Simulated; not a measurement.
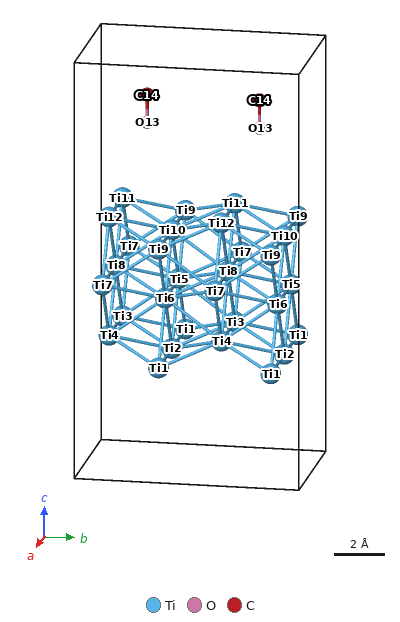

Figure 1. The structure (ball-and-stick view of the 1 × 2 repeat of the cell, with the vacuum cut short, seen slightly off an axis; atoms are numbered from 1 in the order of the input). Near neighbours in the crystal (not all of them lie inside the picture): Ti has 8 Ti at 2.82 to 2.89 Å; Ti has 10 Ti at 2.79 to 2.89 Å; Ti has 12 Ti at 2.79 to 2.89 Å; O has 1 C at 1.15 Å; C has 1 O at 1.15 Å.

# Ti₁₂CO: a failed or faulty run and its cure

System: Ti₁₂CO (slab, 14 atoms in the cell).
Method of the first run: DFT, PBE, dispersion d3bj, plane waves, PAW, PAW set soft_1.

The structure derives from an entry of the Crystallography Open Database. Text and figures count atoms from 1; the logs count them from 0 in places.

**The input, the first run**
```yaml
crystal:
  lattice:
    - [5.7723543929, 0.0, 0.0]
    - [0.0, 4.5739693184, 0.0]
    - [0.0, 0.0, 24.9019456848]
  atoms:
    - { symbol: TIx, position: [0.0, 0.75, 0.1606300187] }
    - { symbol: Ti, position: [0.5, 0.75, 0.1606300187] }
    - { symbol: Ti, position: [0.25, 0.25, 0.1940879501] }
    - { symbol: Ti, position: [0.75, 0.25, 0.1940879501] }
    - { symbol: Ti, position: [0.25, 0.75, 0.2610038129] }
    - { symbol: Ti, position: [0.75, 0.75, 0.2610038129] }
    - { symbol: Ti, position: [0.0, 0.25, 0.2943786325] }
    - { symbol: Ti, position: [0.5, 0.25, 0.2943786325] }
    - { symbol: Ti, position: [0.0, 0.75, 0.358860035] }
    - { symbol: Ti, position: [0.5, 0.75, 0.358860035] }
    - { symbol: Ti, position: [0.25, 0.25, 0.3916138043] }
    - { symbol: Ti, position: [0.75, 0.25, 0.3916138043] }
    - { symbol: O, position: [0.375, 0.5, 0.5281493202] }
    - { symbol: C, position: [0.375, 0.5, 0.5743304506] }
basis:
  ecutwfc: 420
kpoints:
  mp_grid: { grid: [5, 6, 1] }
hamiltonian:
  xc: pbe
  pseudopotentials: { kind: paw, paw: { folder: soft_1 } }
  dispersion: d3bj
scf:
  occupations: { method: gaussian, width: 0.1 }
  max_iter: 50
output:
  forces: true
  eigenvalues: true
efield:
  axis: 3
  dipole_correction: true
  ramp_width: 0.04
```

Command:
```bash
dft run input.yaml --threads 4 --pin off --max-ram 12288MiB --backend cpu --events-out ev --progress --plain --runs-dir out
```

Hardware: 4 threads of AMD EPYC (Zen 3), 32 GiB of memory available, shared host.

**Output (the first run)**
```
Error: YAML parse error: error: line 7 column 17: `TIx` is not an element symbol (H … Og, case-exact)
 --> <input>:7:17
  |
5 |     - [0.0, 0.0, 24.9019456848]
6 |   atoms:
7 |     - { symbol: TIx, position: [0.0, 0.75, 0.1606300187] }
  |                 ^ `TIx` is not an element symbol (H … Og, case-exact)
8 |     - { symbol: Ti, position: [0.5, 0.75, 0.1606300187] }
9 |     - { symbol: Ti, position: [0.25, 0.25, 0.1940879501] }
  |
```

> What went wrong, and how is the input to be mended?

A setting was made wrong on purpose: an unknown element (`crystal.atoms[0].symbol`). The program refused the input: “YAML parse error: error: line 7 column 17: `TIx` is not an element symbol (H … Og, case-exact) --> <input>:7:17 | 5 | - [0.0, 0.0, 24.9019456848] 6 | atoms: 7 | - { symbol: TIx, position: [0.0, 0.75, 0.1606300187] } | ^ `TIx` is not an element symbol (H … Og, case-exact) 8 | - { symbol: Ti, position: [0.5, 0.75, …”

A run of the same system that converges differs from this input as follows (lines with − go, lines with + come):
```diff
-    - { symbol: TIx, position: [0.0, 0.75, 0.1606300187] }
+    - { symbol: Ti, position: [0.0, 0.75, 0.1606300187] }
-  max_iter: 50
```

**Output, shortened to warnings, some set-up lines, iterations and results (the second run)**
```
Basis set: ecut = 420 eV, 12907 PW (Γ), exchange–correlation on 80×64×360 points (8 copies of the dense FFT grid, shifted against one another)
Symmetry: 1 space group operations
k-points: 16 of 30 (time reversal used)
[...]
SCF iter   1: F=—  HF=-30823.645947 eV  |F-HF|=—  |Δ(HF+E_count)|=         —  Δρ=5.45e-2  dr2=1.54e2  ethr=3.10e-3  p=-0.000 e·Å  D=-3.20e-7 V/Å  ΔV_dip=0.00 eV  …
SCF iter   2: F=—  HF=-30833.966733 eV  |F-HF|=—  |Δ(HF+E_count)|=    1.03e1  Δρ=8.09e-2  dr2=9.34e2  ethr=3.10e-3  p=0.163 e·Å  D=4.48e-2 V/Å  ΔV_dip=-1.12 eV  …
SCF iter   3: F=—  HF=-30815.037463 eV  |F-HF|=—  |Δ(HF+E_count)|=    1.89e1  Δρ=3.14e-2  dr2=5.28e1  ethr=3.10e-3  p=0.023 e·Å  D=6.35e-3 V/Å  ΔV_dip=-0.16 eV  …
SCF iter   4: F=—  HF=-30818.838258 eV  |F-HF|=—  |Δ(HF+E_count)|=    3.80e0  Δρ=4.94e-2  dr2=1.16e2  ethr=3.10e-3  p=-1.348 e·Å  D=-3.71e-1 V/Å  ΔV_dip=9.24 eV  …
SCF iter   5: F=—  HF=-30812.140325 eV  |F-HF|=—  |Δ(HF+E_count)|=    6.70e0  Δρ=1.58e-2  dr2=5.13e0  ethr=3.10e-3  p=-0.772 e·Å  D=-2.12e-1 V/Å  ΔV_dip=5.29 eV  …
[... 9 lines ...]
SCF iter  15: F=—  HF=-30811.189509 eV  |F-HF|=—  |Δ(HF+E_count)|=   3.65e-6  Δρ=3.21e-5  dr2=1.63e-5  ethr=3.22e-8  p=-0.020 e·Å  D=-5.42e-3 V/Å  ΔV_dip=0.13 eV  …
SCF iter  16: F=—  HF=-30811.189513 eV  |F-HF|=—  |Δ(HF+E_count)|=   3.46e-6  Δρ=1.05e-5  dr2=1.09e-6  ethr=1.06e-8  p=-0.020 e·Å  D=-5.46e-3 V/Å  ΔV_dip=0.14 eV  …
SCF iter  17: F=—  HF=-30811.189514 eV  |F-HF|=—  |Δ(HF+E_count)|=   1.29e-6  Δρ=4.87e-6  dr2=4.63e-7  ethr=7.06e-10  p=-0.020 e·Å  D=-5.50e-3 V/Å  ΔV_dip=0.14 eV  …
SCF iter  18: F=-30811.189514 eV  HF=-30811.189514 eV  |F-HF|=3.02e-8  |Δ(HF+E_count)|=   1.32e-7  Δρ=2.59e-6  dr2=4.78e-8  ethr=6.49e-11  p=-0.020 e·Å  D=-5.50e-3 V/Å  …
SCF 1 converged in 18 iterations: F = -30811.189514 eV  dr2 = 4.78e-8
SCF converged after 18 iterations
Free energy (F): -30811.189514 eV
Harris-Foulkes:  -30811.189514 eV  (|F-HF|=3.02e-8)
Internal energy: -30811.086345 eV  (E = F + TS)
E sigma→0 (E₀):  -30811.137929 eV
Entropy (-TS):   -0.103169 eV (-7.369 meV/atom)
Fermi energy:    2.025784 eV
Dipole field:    D = -0.005500 V/Å  (p = -0.019984 e·Å, saw-weighted, corrected)
Work function:   Φ+ = 3.9276 eV   Φ− = 3.7907 eV
Levels:          The Fermi level and band energies are counted from a zero that moves with the ramp; work functions are not
--- Per-component energies (eV) ---
  E_band       = -3616.427513
  E_kinetic    = 3624.447694
  E_local      = -155442.593399  (includes V_loc(G=0)·N_el)
  E_nonlocal   = 810.674499
  E_hartree    = 75710.156362
  E_xc         = -1503.728844
  E_vxc        = -1882.512412  (∫ρ·V_xc dr)
  E_paw        = -12772.569314  (= ΣΔE_a)
  E_vpaw       = -2145.190476  (= ΣTr[D̂ρ^β])
  E_aug_tail   = -0.000149  (compensation charges beyond the density's cutoff)
  E_efield     = 0.000055  (sawtooth field / dipole correction)
  E_vefield    = -1.543702  (∫n·V_field dr)
  E_ewald      = 58767.863464
  E_disp       = -5.336713  (pairwise vdW)
  E_smearing   = -0.103169  (= −TS)
  E_closure    = -0.000000  (closes the sum)
  Σ components = -30811.189514   (vs F -30811.189514, Δ=0.00e0)
--- Forces (eV/Å), atoms counted from 1 ---
  atom   1  Ti     0.00063729     0.00072568     0.17305481
  atom   2  Ti    -0.00083792     0.00112794     0.17450571
  atom   3  Ti     0.00004551     0.00012348     0.11926575
  atom   4  Ti     0.00029011    -0.00046772     0.12098928
  atom   5  Ti    -0.00130550     0.00459045    -0.31298047
  atom   6  Ti     0.00056682     0.00330195    -0.30761647
  atom   7  Ti    -0.00075520    -0.00042873    -0.01702091
  atom   8  Ti     0.00081129    -0.00834320    -0.00942779
  atom   9  Ti    -0.00315026     0.00381273     0.02953873
  atom  10  Ti    -0.00033703     0.00940189    -0.02053033
  atom  11  Ti    -0.01521450     0.01535619     0.06191121
  atom  12  Ti     0.02958793    -0.00235627     0.00691269
  atom  13  O     -0.01473992    -0.04098629     1.46944638
  atom  14  C      0.00439947     0.01414122    -1.48799733
  max |Σ_I F_I| component: 5.13e-5 eV/Å
```

**The two runs side by side**

```csv
quantity,the first run,the second run
outcome,refused,converged
free energy per atom (eV),–,−2200.7993
gap on the mesh (eV),–,0.00
work function (eV),–,3.93
largest force (eV/Å),–,1.488
SCF iterations,–,18
irreducible k-points,–,16
plane waves at Γ,–,12907
```
